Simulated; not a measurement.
**MgF2 (P4_2/mnm): Ti_Mg, q = 0**

One charge state (0) of a substitutional impurity in MgF2 (P4_2/mnm), run in a cell of 72 host atoms with 1 Mg taken out and 1 Ti put in.

Calculated with an electronic-structure code; plane-wave PAW DFT, PBEsol; relaxation and single points of a defect supercell.

## Step 1: The structure

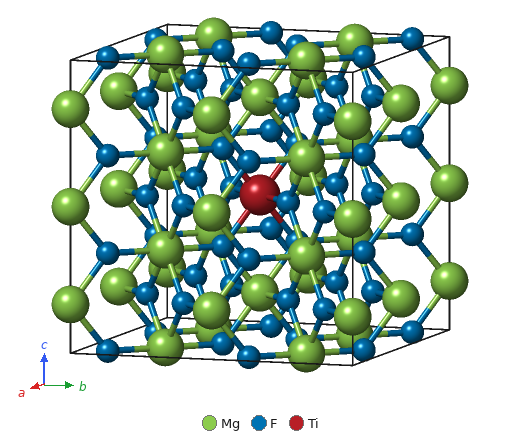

The cell as given, slightly off an axis (magnesium green, fluorine blue, titanium red). Some periodic images of atoms are drawn too.

The cell holds 72 atoms: 23 Mg, 48 F and 1 Ti. Cell: a = 9.279 Å, b = 9.279 Å, c = 9.191 Å, α = 90.0°, β = 90.0°, γ = 90.0°. It derives from MgF2 (space group P4_2/mnm). Nearest the centre at fractional (0.500, 0.500, 0.667): Ti68 at 0.00 Å, F15 at 1.99 Å, F71 at 1.99 Å, F28 at 2.00 Å, F54 at 2.00 Å, F34 at 2.00 Å, F48 at 2.00 Å, Mg62 at 3.06 Å.

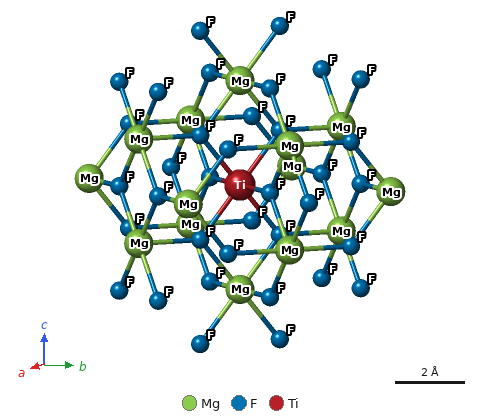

The atoms within 5 Å of the centre.

Screening for the image-charge correction: ε∞ = (2.03, 2.03, 2.06), ε0 = (5.73, 5.73, 4.84), from a response run on this crystal (DFPT, PBEsol) at that run's own cell.

The cell's shortest repeat is 9.2 Å.

## Step 2: Relaxation, PBEsol

Each atom starts 0.05 Å or so off its site in a random direction: a symmetric start keeps its symmetry, and would miss off-centre moves and Jahn–Teller distortions. Forces are taken at one point at (¼, ¼, ¼).

A first try with fixed occupations did not converge (80 cycles in all, 65 s). This run has a Fermi–Dirac width of 0.01 eV.

Contents of q0.relax_smeared/input.yaml:

```yaml
crystal:
  lattice:
    - [9.27873723, 0.0, 0.0]
    - [0.0, 9.27873723, 0.0]
    - [0.0, 0.0, 9.19092355]
  atoms:
    - { symbol: Mg, position: [0.25, 0.25, 0.16666667] }
    - { symbol: Mg, position: [0.0, 0.0, 0.0] }
    - { symbol: F, position: [0.34826869, 0.34826869, 0.0] }
    - { symbol: F, position: [0.40173131, 0.09826869, 0.16666667] }
    - { symbol: F, position: [0.15173131, 0.15173131, 0.0] }
    - { symbol: F, position: [0.09826869, 0.40173131, 0.16666667] }
    - { symbol: Mg, position: [0.25, 0.25, 0.5] }
    - { symbol: Mg, position: [0.0, 0.0, 0.33333333] }
    - { symbol: F, position: [0.34826869, 0.34826869, 0.33333333] }
    - { symbol: F, position: [0.40173131, 0.09826869, 0.5] }
    - { symbol: F, position: [0.15173131, 0.15173131, 0.33333333] }
    - { symbol: F, position: [0.09826869, 0.40173131, 0.5] }
    - { symbol: Mg, position: [0.25, 0.25, 0.83333333] }
    - { symbol: Mg, position: [0.0, 0.0, 0.66666667] }
    - { symbol: F, position: [0.34826869, 0.34826869, 0.66666667] }
    - { symbol: F, position: [0.40173131, 0.09826869, 0.83333333] }
    - { symbol: F, position: [0.15173131, 0.15173131, 0.66666667] }
    - { symbol: F, position: [0.09826869, 0.40173131, 0.83333333] }
    - { symbol: Mg, position: [0.25, 0.75, 0.16666667] }
    - { symbol: Mg, position: [0.0, 0.5, 0.0] }
    - { symbol: F, position: [0.34826869, 0.84826869, 0.0] }
    - { symbol: F, position: [0.40173131, 0.59826869, 0.16666667] }
    - { symbol: F, position: [0.15173131, 0.65173131, 0.0] }
    - { symbol: F, position: [0.09826869, 0.90173131, 0.16666667] }
    - { symbol: Mg, position: [0.25, 0.75, 0.5] }
    - { symbol: Mg, position: [0.0, 0.5, 0.33333333] }
    - { symbol: F, position: [0.34826869, 0.84826869, 0.33333333] }
    - { symbol: F, position: [0.40173131, 0.59826869, 0.5] }
    - { symbol: F, position: [0.15173131, 0.65173131, 0.33333333] }
    - { symbol: F, position: [0.09826869, 0.90173131, 0.5] }
    - { symbol: Mg, position: [0.25, 0.75, 0.83333333] }
    - { symbol: Mg, position: [0.0, 0.5, 0.66666667] }
    - { symbol: F, position: [0.34826869, 0.84826869, 0.66666667] }
    - { symbol: F, position: [0.40173131, 0.59826869, 0.83333333] }
    - { symbol: F, position: [0.15173131, 0.65173131, 0.66666667] }
    - { symbol: F, position: [0.09826869, 0.90173131, 0.83333333] }
    - { symbol: Mg, position: [0.75, 0.25, 0.16666667] }
    - { symbol: Mg, position: [0.5, 0.0, 0.0] }
    - { symbol: F, position: [0.84826869, 0.34826869, 0.0] }
    - { symbol: F, position: [0.90173131, 0.09826869, 0.16666667] }
    - { symbol: F, position: [0.65173131, 0.15173131, 0.0] }
    - { symbol: F, position: [0.59826869, 0.40173131, 0.16666667] }
    - { symbol: Mg, position: [0.75, 0.25, 0.5] }
    - { symbol: Mg, position: [0.5, 0.0, 0.33333333] }
    - { symbol: F, position: [0.84826869, 0.34826869, 0.33333333] }
    - { symbol: F, position: [0.90173131, 0.09826869, 0.5] }
    - { symbol: F, position: [0.65173131, 0.15173131, 0.33333333] }
    - { symbol: F, position: [0.59826869, 0.40173131, 0.5] }
    - { symbol: Mg, position: [0.75, 0.25, 0.83333333] }
    - { symbol: Mg, position: [0.5, 0.0, 0.66666667] }
    - { symbol: F, position: [0.84826869, 0.34826869, 0.66666667] }
    - { symbol: F, position: [0.90173131, 0.09826869, 0.83333333] }
    - { symbol: F, position: [0.65173131, 0.15173131, 0.66666667] }
    - { symbol: F, position: [0.59826869, 0.40173131, 0.83333333] }
    - { symbol: Mg, position: [0.75, 0.75, 0.16666667] }
    - { symbol: Mg, position: [0.5, 0.5, 0.0] }
    - { symbol: F, position: [0.84826869, 0.84826869, 0.0] }
    - { symbol: F, position: [0.90173131, 0.59826869, 0.16666667] }
    - { symbol: F, position: [0.65173131, 0.65173131, 0.0] }
    - { symbol: F, position: [0.59826869, 0.90173131, 0.16666667] }
    - { symbol: Mg, position: [0.75, 0.75, 0.5] }
    - { symbol: Mg, position: [0.5, 0.5, 0.33333333] }
    - { symbol: F, position: [0.84826869, 0.84826869, 0.33333333] }
    - { symbol: F, position: [0.90173131, 0.59826869, 0.5] }
    - { symbol: F, position: [0.65173131, 0.65173131, 0.33333333] }
    - { symbol: F, position: [0.59826869, 0.90173131, 0.5] }
    - { symbol: Mg, position: [0.75, 0.75, 0.83333333] }
    - { symbol: Ti, position: [0.5, 0.5, 0.66666667] }
    - { symbol: F, position: [0.84826869, 0.84826869, 0.66666667] }
    - { symbol: F, position: [0.90173131, 0.59826869, 0.83333333] }
    - { symbol: F, position: [0.65173131, 0.65173131, 0.66666667] }
    - { symbol: F, position: [0.59826869, 0.90173131, 0.83333333] }
  host:
    repeats: [2, 2, 3]
    atoms:
      - { symbol: Mg, position: [0.5, 0.5, 0.5] }
      - { symbol: Mg, position: [0.0, 0.0, 0.0] }
      - { symbol: F, position: [0.69653738, 0.69653738, 0.0] }
      - { symbol: F, position: [0.80346262, 0.19653738, 0.5] }
      - { symbol: F, position: [0.30346262, 0.30346262, 0.0] }
      - { symbol: F, position: [0.19653738, 0.80346262, 0.5] }
basis:
  ecutwfc: 420
  xc_grid: 2
hamiltonian:
  xc: pbesol
  pseudopotentials: { kind: paw, paw: { folder: soft_1 }, xc_functional: pbe }
kpoints:
  mp_grid: { grid: [1, 1, 1], shift: [0.25, 0.25, 0.25] }
scf:
  occupations: { method: fermi_dirac, width: 0.01 }
  max_iter: 80
output:
  forces: true
  charged_corrections:
    epsilon: [2.03, 2.03, 2.06]
    static_epsilon: [5.73, 5.73, 4.84]
    defect_position: [0.5, 0.5, 0.666667]
relax:
  f_tol: 0.02
  max_steps: 80
  random_displacement: { amplitude: 0.05, seed: 2443 }
checkpoint:
  write: "../q0.relax_smeared.run"
  compress: false
  write_wavefunctions: true
  write_every: 100000
```

The run is started by

```sh
$ dft run input.yaml --threads 4 --pin off --max-ram 15073MiB --backend cpu --events-out ev --progress --plain --runs-dir out
```

Numbers of over 12 decimals in the logs are rounded to 6 here.

Output:

```text
[... repeated set-up lines and file paths are left out, and long positions are rounded to six places ...]
Engine: dft, aarch64-unknown-linux-gnu
Pseudopotentials: kind: paw
Pseudopotential: Mg, paw, valence charge 10, recommended cutoff 420 eV (normal), soft_1/Mg.paw
Pseudopotential: F, paw, valence charge 7, recommended cutoff 420 eV (normal), soft_1/F.paw
Pseudopotential: Ti, paw, valence charge 12, recommended cutoff 420 eV (normal), soft_1/Ti.paw
Functional definition: PBEsol
  exchange = pbesol_x
  correlation = pbesol_c
Crystal: 72 atoms, lattice volume = 791.292 Å³
Basis set: ecut = 420 eV, 15483 PW (Γ), exchange–correlation on 128×128×128 points (8 copies of the dense FFT grid, shifted against one another)
Bands: 361, of which v1, the nominal top of the filled ones, is band 289 counted from 1 (288 counted from 0)
Symmetry: 1 space group operations
k-points: 1
Non-local potential: Mg, projectors of the file, l = 0: 3, l = 1: 2, l = 2: 1
Non-local potential: F, projectors of the file, l = 0: 2, l = 1: 2, l = 2: 1
Non-local potential: Ti, projectors of the file, l = 0: 3, l = 1: 2, l = 2: 3, l = 3: 1
PAW form: soft (Blöchl's): semilocal exchange-correlation on the pseudo side does not see the compensation charge
PAW frozen core: Mg, regenerated for the run's functional, and the local potential with it (the file was generated under x = pbe(κ = 0.804, μ = 0.219515), c = pbe(β = 0.066725))
PAW frozen core: F, regenerated for the run's functional, and the local potential with it (the file was generated under x = pbe(κ = 0.804, μ = 0.219515), c = pbe(β = 0.066725))
PAW frozen core: Ti, regenerated for the run's functional, and the local potential with it (the file was generated under x = pbe(κ = 0.804, μ = 0.219515), c = pbe(β = 0.066725))
PAW one-centre angular grid: Mg, 110 points (default); XC on 64 Gauss nodes
PAW one-centre angular grid: F, 110 points (default); XC on 64 Gauss nodes
PAW one-centre angular grid: Ti, 590 points (default); XC on 64 Gauss nodes
Initial density: superposition of atomic densities (chi_scale 0.1, normalization cell, long waves kept (reshape's long-wave potential 0.15 eV rms))
Initial wavefunctions: pseudopotential atomic-orbital guess
Functional: x = pbesol(κ = 0.804, μ = 0.123457), c = pbesol(β = 0.046)
SCF iter   1: F=—  HF=-85020.306382 eV  |F-HF|=—  |Δ(HF+E_count)|=         —  Δρ=1.35e-1  dr2=1.26e2  ethr=3.10e-3  ⟨swp⟩=6.0  Hψ=1381  notcnv=0  defer=18
preconditioner: auto → Resta (q_TF=auto, 2.589 Å⁻¹)  ε∞=3.1  [insulator: Δε(μ)=0.304 eV  Ē_g=17.708 eV  σ=0.010 eV  W_gap=1.00  n_scr=250 (ndim 8)  ℏωp=25.9 eV  f_vac=0.003  D(μ)=0.00/eV (n_scr^D=0)  ε∞_Penn≈3.1]
SCF iter   2: F=—  HF=-84996.837560 eV  |F-HF|=—  |Δ(HF+E_count)|=    2.35e1  Δρ=6.56e-2  dr2=3.60e1  ethr=3.10e-3  ⟨swp⟩=3.0  Hψ=698  notcnv=0  defer=64
SCF iter   3: F=—  HF=-84991.628551 eV  |F-HF|=—  |Δ(HF+E_count)|=    5.21e0  Δρ=4.44e-2  dr2=1.05e1  ethr=3.10e-3  ⟨swp⟩=3.0  Hψ=694  notcnv=0  defer=64
SCF iter   4: F=—  HF=-84988.696278 eV  |F-HF|=—  |Δ(HF+E_count)|=    2.93e0  Δρ=2.58e-2  dr2=3.74e0  ethr=1.81e-3  ⟨swp⟩=3.0  Hψ=694  notcnv=0  defer=64
SCF iter   5: F=—  HF=-84988.660765 eV  |F-HF|=—  |Δ(HF+E_count)|=   3.55e-2  Δρ=3.23e-2  dr2=3.24e0  ethr=6.46e-4  ⟨swp⟩=3.0  Hψ=695  notcnv=0  defer=65
SCF iter   6: F=—  HF=-84988.043949 eV  |F-HF|=—  |Δ(HF+E_count)|=   6.17e-1  Δρ=2.69e-2  dr2=1.18e1  ethr=5.61e-4  ⟨swp⟩=2.0  Hψ=688  notcnv=0  defer=66  recentre
SCF iter   7: F=—  HF=-84987.845783 eV  |F-HF|=—  |Δ(HF+E_count)|=   1.98e-1  Δρ=2.27e-2  dr2=1.80e0  ethr=5.61e-4  ⟨swp⟩=3.0  Hψ=303  notcnv=0  defer=66
SCF iter   8: F=—  HF=-84987.742591 eV  |F-HF|=—  |Δ(HF+E_count)|=   1.03e-1  Δρ=1.23e-2  dr2=6.16e-1  ethr=3.12e-4  ⟨swp⟩=3.0  Hψ=621  notcnv=0  defer=64
SCF iter   9: F=—  HF=-84987.846116 eV  |F-HF|=—  |Δ(HF+E_count)|=   1.04e-1  Δρ=1.80e-2  dr2=1.05e0  ethr=1.07e-4  ⟨swp⟩=4.0  Hψ=574  notcnv=0  defer=64
SCF iter  10: F=—  HF=-84987.741079 eV  |F-HF|=—  |Δ(HF+E_count)|=   1.05e-1  Δρ=1.52e-2  dr2=6.24e-1  ethr=1.07e-4  ⟨swp⟩=3.0  Hψ=573  notcnv=0  defer=64
SCF iter  11: F=—  HF=-84987.703167 eV  |F-HF|=—  |Δ(HF+E_count)|=   3.79e-2  Δρ=5.13e-3  dr2=1.02e-1  ethr=1.07e-4  ⟨swp⟩=2.0  Hψ=418  notcnv=0  defer=64
SCF iter  12: F=—  HF=-84987.696371 eV  |F-HF|=—  |Δ(HF+E_count)|=   6.80e-3  Δρ=7.33e-3  dr2=1.63e-1  ethr=1.76e-5  ⟨swp⟩=3.0  Hψ=573  notcnv=0  defer=64
SCF iter  13: F=—  HF=-84987.735618 eV  |F-HF|=—  |Δ(HF+E_count)|=   3.92e-2  Δρ=1.32e-2  dr2=5.84e-1  ethr=1.76e-5  ⟨swp⟩=4.0  Hψ=577  notcnv=0  defer=64  recentre
SCF iter  14: F=—  HF=-84987.728942 eV  |F-HF|=—  |Δ(HF+E_count)|=   6.68e-3  Δρ=2.01e-2  dr2=1.18e0  ethr=1.76e-5  ⟨swp⟩=4.0  Hψ=577  notcnv=0  defer=64
SCF iter  15: F=—  HF=-84987.698481 eV  |F-HF|=—  |Δ(HF+E_count)|=   3.05e-2  Δρ=8.97e-3  dr2=2.25e-1  ethr=1.76e-5  ⟨swp⟩=2.0  Hψ=418  notcnv=0  defer=64
SCF iter  16: F=—  HF=-84987.693516 eV  |F-HF|=—  |Δ(HF+E_count)|=   4.97e-3  Δρ=4.92e-3  dr2=7.13e-2  ethr=1.76e-5  ⟨swp⟩=1.0  Hψ=297  notcnv=0  defer=64
SCF iter  17: F=—  HF=-84987.693953 eV  |F-HF|=—  |Δ(HF+E_count)|=   4.37e-4  Δρ=5.71e-3  dr2=9.54e-2  ethr=1.23e-5  ⟨swp⟩=3.0  Hψ=301  notcnv=0  defer=64
SCF iter  18: F=—  HF=-84987.692369 eV  |F-HF|=—  |Δ(HF+E_count)|=   1.58e-3  Δρ=3.86e-3  dr2=4.53e-2  ethr=1.23e-5  ⟨swp⟩=1.0  Hψ=297  notcnv=0  defer=64
SCF iter  19: F=—  HF=-84987.691327 eV  |F-HF|=—  |Δ(HF+E_count)|=   1.04e-3  Δρ=2.06e-3  dr2=1.23e-2  ethr=7.84e-6  ⟨swp⟩=3.0  Hψ=301  notcnv=0  defer=64
SCF iter  20: F=—  HF=-84987.691015 eV  |F-HF|=—  |Δ(HF+E_count)|=   3.13e-4  Δρ=8.60e-4  dr2=3.84e-3  ethr=2.12e-6  ⟨swp⟩=1.0  Hψ=297  notcnv=0  defer=64
SCF iter  21: F=—  HF=-84987.692796 eV  |F-HF|=—  |Δ(HF+E_count)|=   1.78e-3  Δρ=5.15e-4  dr2=7.73e-4  ethr=6.65e-7  ⟨swp⟩=1.0  Hψ=297  notcnv=0  defer=64
SCF iter  22: F=—  HF=-84987.692771 eV  |F-HF|=—  |Δ(HF+E_count)|=   2.51e-5  Δρ=9.87e-5  dr2=6.44e-5  ethr=1.34e-7  ⟨swp⟩=2.0  Hψ=300  notcnv=0  defer=64
SCF iter  23: F=—  HF=-84987.692770 eV  |F-HF|=—  |Δ(HF+E_count)|=   1.16e-6  Δρ=7.71e-5  dr2=1.72e-5  ethr=1.11e-8  ⟨swp⟩=2.0  Hψ=298  notcnv=0  defer=64
SCF iter  24: F=-84987.692766 eV  HF=-84987.692770 eV  |F-HF|=3.29e-6  |Δ(HF+E_count)|=   4.21e-7  Δρ=3.76e-5  dr2=4.94e-6  ethr=1.73e-9  ⟨swp⟩=3.0  Hψ=922  notcnv=0
SCF 1 converged in 24 iterations: F = -84987.692766 eV  dr2 = 4.94e-6
  greatest PAW one-centre occupation: 1.000 electrons in one spin orbital (limit 2), on the Mg atom at site 18 (counted from 0), in its partial waves of l = 0
relax step   1: F+E_penalty+E_count = -84987.69276639 eV  Δ(F+E_penalty+E_count) = +0.000e0 eV  max|allowed force component| = 1.745e0 eV/Å  Δτ_max = 0.0000 Å  (24 SCF iters, dr2 threshold 1.00e-5 eV, accepted)
[...]
relax step   2: F+E_penalty+E_count = -84988.32235453 eV  Δ(F+E_penalty+E_count) = -6.296e-1 eV  max|allowed force component| = 9.109e-1 eV/Å  Δτ_max = 0.0472 Å  (21 SCF iters, dr2 threshold 1.00e-4 eV, accepted)
relax step   3: F+E_penalty+E_count = -84988.81027618 eV  Δ(F+E_penalty+E_count) = -4.879e-1 eV  max|allowed force component| = 1.079e-1 eV/Å  Δτ_max = 0.0898 Å  (22 SCF iters, dr2 threshold 5.19e-5 eV, accepted)
relax step   4: F+E_penalty+E_count = -84988.81226701 eV  Δ(F+E_penalty+E_count) = -1.991e-3 eV  max|allowed force component| = 1.585e-2 eV/Å  Δτ_max = 0.0088 Å  (29 SCF iters, dr2 threshold 7.28e-7 eV, accepted)
[...]
relax step   5: F+E_penalty+E_count = -84988.81226726 eV  Δ(F+E_penalty+E_count) = -2.469e-7 eV  max|allowed force component| = 1.558e-2 eV/Å  Δτ_max = 0.0000 Å  (18 SCF iters, accepted)
NSCF: frozen V_eff on 1 k-points
the band table was solved once a step of the walk had ended and its energy, with any forces and stress, was formed, with the checks that follow a solve (1362 applications of the Hamiltonian). They found nothing against the state; [...]
SCF converged after 18 iterations
Free energy (F): -84988.812267 eV
Harris-Foulkes:  -84988.812267 eV  (|F-HF|=6.92e-8)
Internal energy: -84988.780133 eV  (E = F + TS)
E sigma→0 (E₀):  -84988.796200 eV
Entropy (-TS):   -0.032135 eV (-0.446 meV/atom)
Fermi energy:    9.484387 eV
--- Per-component energies (eV) ---
  E_band       = -9710.656343
  E_kinetic    = 11459.555485
  E_local      = -65644.923439  (includes V_loc(G=0)·N_el)
  E_nonlocal   = 8759.384239
  E_hartree    = 23015.081501
  E_xc         = -4394.793278
  E_vxc        = -5672.610122  (∫ρ·V_xc dr)
  E_paw        = -17202.569291  (= ΣΔE_a)
  E_vpaw       = -4642.261740  (= ΣTr[D̂ρ^β])
  E_aug_tail   = 0.030130  (compensation charges beyond the density's cutoff)
  E_ewald      = -40984.075944
  E_core_change = 3.530466  (= ΣΔE_core)
  E_smearing   = -0.032135  (= −TS)
  E_closure    = 0.000000  (closes the sum)
  Σ components = -84988.812267   (vs F -84988.812267, Δ=0.00e0)
--- Forces (eV/Å), atoms counted from 1 ---
  atom   1  Mg    -0.00411858    -0.00396044    -0.00087913
  atom   2  Mg     0.00278174    -0.00210472    -0.00379526
  [... 12 atoms left out ...]
  atom  15  F      0.01336091     0.01187405    -0.00045231
  [... 12 atoms left out ...]
  atom  28  F      0.00324670    -0.00312066    -0.00154604
  [... 5 atoms left out ...]
  atom  34  F      0.00315075    -0.00272256     0.00197555
  atom  35  F      0.00163727    -0.00101680    -0.00024531
  [... 12 atoms left out ...]
  atom  48  F     -0.00075456     0.00136139    -0.00341871
  [... 5 atoms left out ...]
  atom  54  F     -0.00368536     0.00257634     0.00262573
  [... 1 atom left out ...]
  atom  56  Mg    -0.00131124     0.00066506    -0.01512674
  [... 5 atoms left out ...]
  atom  62  Mg    -0.00178805     0.00341510     0.01558121
  [... 5 atoms left out ...]
  atom  68  Ti     0.00014102     0.00047715    -0.00047320
  [... 2 atoms left out ...]
  atom  71  F     -0.01226421    -0.01209468    -0.00008191
  [... 1 atom left out ...]
  max |Σ_I F_I| component: 2.93e-5 eV/Å
--- Band table (eV) ---
  k-point 0: bands = ["-68.1540", "-68.1538", "-68.1522", "-68.1521", [... 353 left out ...] "17.8354", "17.8366", "17.8826", "17.9028"]
--- Relaxed structure (5 steps of the walk, 5 accepted, 0 SCFs on fresh bases) ---
  F+E_penalty+E_count = -84988.81226726 eV   max|allowed force component| = 1.558e-2 eV/Å
  atoms:
    - { symbol: Mg, position: [0.249830, 0.250090, 0.166917] }
    - { symbol: Mg, position: [-0.000164, 0.000107, 0.000560] }
    [... 12 atoms left out ...]
    - { symbol: F, position: [0.344931, 0.345222, 0.667015] }
    [... 12 atoms left out ...]
    - { symbol: F, position: [0.400431, 0.599928, 0.489026] }
    [... 5 atoms left out ...]
    - { symbol: F, position: [0.400103, 0.599634, 0.844685] }
    - { symbol: F, position: [0.151826, 0.651792, 0.666871] }
    [... 12 atoms left out ...]
    - { symbol: F, position: [0.599729, 0.400556, 0.489128] }
    [... 5 atoms left out ...]
    - { symbol: F, position: [0.599464, 0.400272, 0.844653] }
    [... 1 atom left out ...]
    - { symbol: Mg, position: [0.499902, 0.500048, 0.004518] }
    [... 5 atoms left out ...]
    - { symbol: Mg, position: [0.499997, 0.500049, 0.329208] }
    [... 5 atoms left out ...]
    - { symbol: Ti, position: [0.499874, 0.500092, 0.666878] }
    [... 2 atoms left out ...]
    - { symbol: F, position: [0.654777, 0.655006, 0.666727] }
    [... 1 atom left out ...]
```

Run time: 2.4 min. Hardware: 4 threads of Arm Neoverse V2, shared host; peak memory 1.8 GiB.

The steps of the relaxation:

| step | energy less that of the first step (eV) | largest force component (eV/Å) |
| --- | --- | --- |
| 1 | 0.0000 | 1.7450 |
| 2 | -0.6296 | 0.9109 |
| 3 | -1.1175 | 0.1079 |
| 4 | -1.1195 | 0.0158 |
| 5 | -1.1195 | 0.0156 |

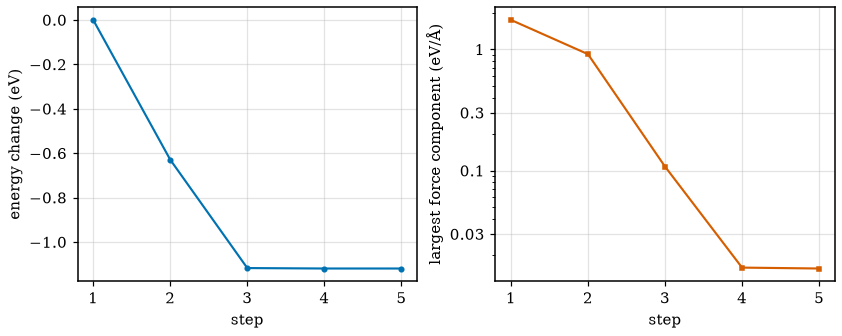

Energy and largest force along the relaxation.

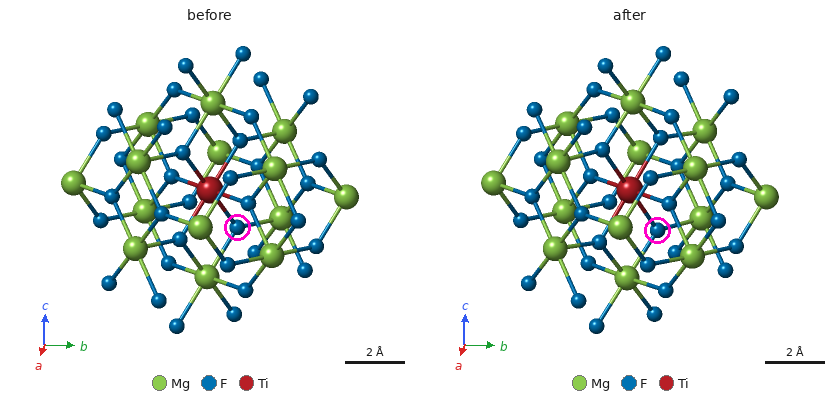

Before and after: the atoms that start within 5 Å of the centre. F28, which moves most, is ringed if it is among them.

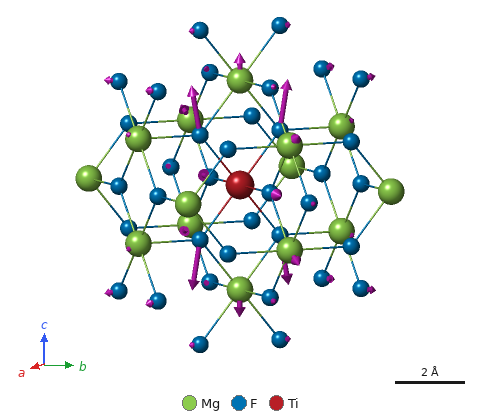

Displacements in the relaxation from the typed sites near the centre, exaggerated, the mean shift taken out; the longest in the cell stands for 0.10 Å.

The atoms that moved most (Å, from the sites as typed, ahead of the random displacement, the mean shift of all atoms taken out):

| atom | dx | dy | dz | length |
| --- | --- | --- | --- | --- |
| F28 | -0.011 | 0.014 | -0.103 | 0.104 |
| F34 | -0.014 | 0.012 | 0.102 | 0.104 |
| F54 | 0.012 | -0.014 | 0.102 | 0.104 |
| F48 | 0.014 | -0.012 | -0.102 | 0.103 |
| F15 | -0.030 | -0.029 | 0.001 | 0.042 |
| F71 | 0.029 | 0.029 | -0.001 | 0.041 |
| Mg62 | 0.001 | 0.000 | -0.040 | 0.040 |
| Mg56 | 0.000 | 0.000 | 0.040 | 0.040 |

The largest force component ends at 0.0156 eV/Å, within the tolerance of 0.02 eV/Å. The energy fell by 1.12 eV, counted from the randomly displaced start.

Neighbours of Ti68 at the end:

| atom | distance (Å) |
| --- | --- |
| F15 | 2.033 |
| F71 | 2.033 |
| F48 | 2.093 |
| F34 | 2.093 |
| F54 | 2.093 |
| F28 | 2.093 |
| Mg56 | 3.103 |
| Mg62 | 3.103 |

[end of part 1 of 2]

[Logs are printed without paths, hosts, clocks, repeated set-up lines and the standing remarks that a program may print on its own settings, such as how far it seeks lower states.]

[Hosts, paths, dates, database ids (printed as entryN), source tags and the programs' standing remarks are cut or masked in the printed files.]

[A defect's name tells the site on which it was built; relaxed atoms can leave that site.]

[For some hosts the program warned that the k-mesh of the response run may be too coarse for force constants and the static dielectric constant; such warnings are not shown here.]
